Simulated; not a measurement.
# Zr on the La site in LaOF: how the atoms around it move

Zr on the La site in LaOF, a crystal with space group P4/nmm: charge state +1, in a supercell of 24 atoms. The atoms were relaxed with r²SCAN.

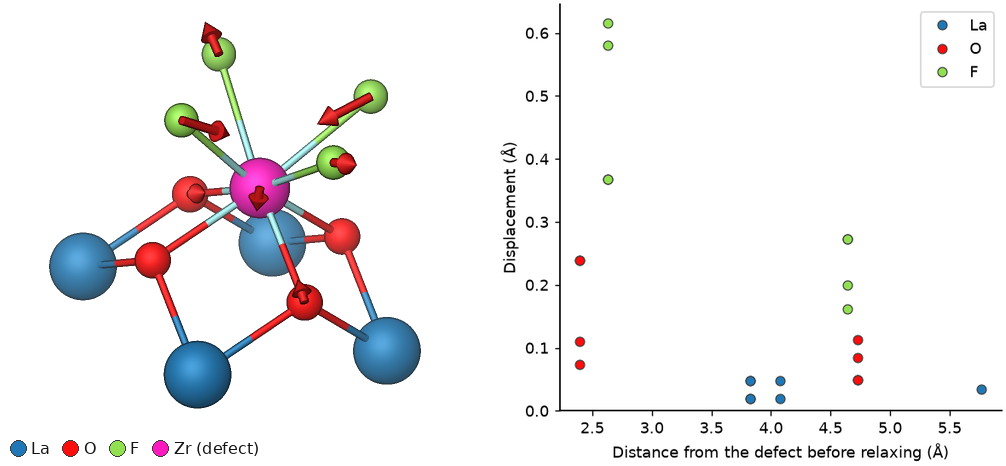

Left: the surroundings of the defect before relaxing, with arrows 2 times as long as the displacements. Right: how far each other atom moves.

The nearest neighbours of the Zr atom are four O and four F. Some of them move toward it and others away: O from 2.39 Å to 2.04–2.18 Å; F from 2.63 Å to 2.24–3.14 Å. Zr itself leaves the site's centre by 0.25 Å. The largest displacement of another atom is 0.62 Å; beyond 4.1 Å, half the shortest distance between a defect and its periodic image, no atom moves by more than 0.28 Å.

Measured cost: 75 s on 4 threads of Arm Neoverse V1, shared host (relaxation of atoms, r2SCAN, La7ZrO8F8, 24 atoms, charge +1, k-mesh 1×1×1, cutoff 500 eV).
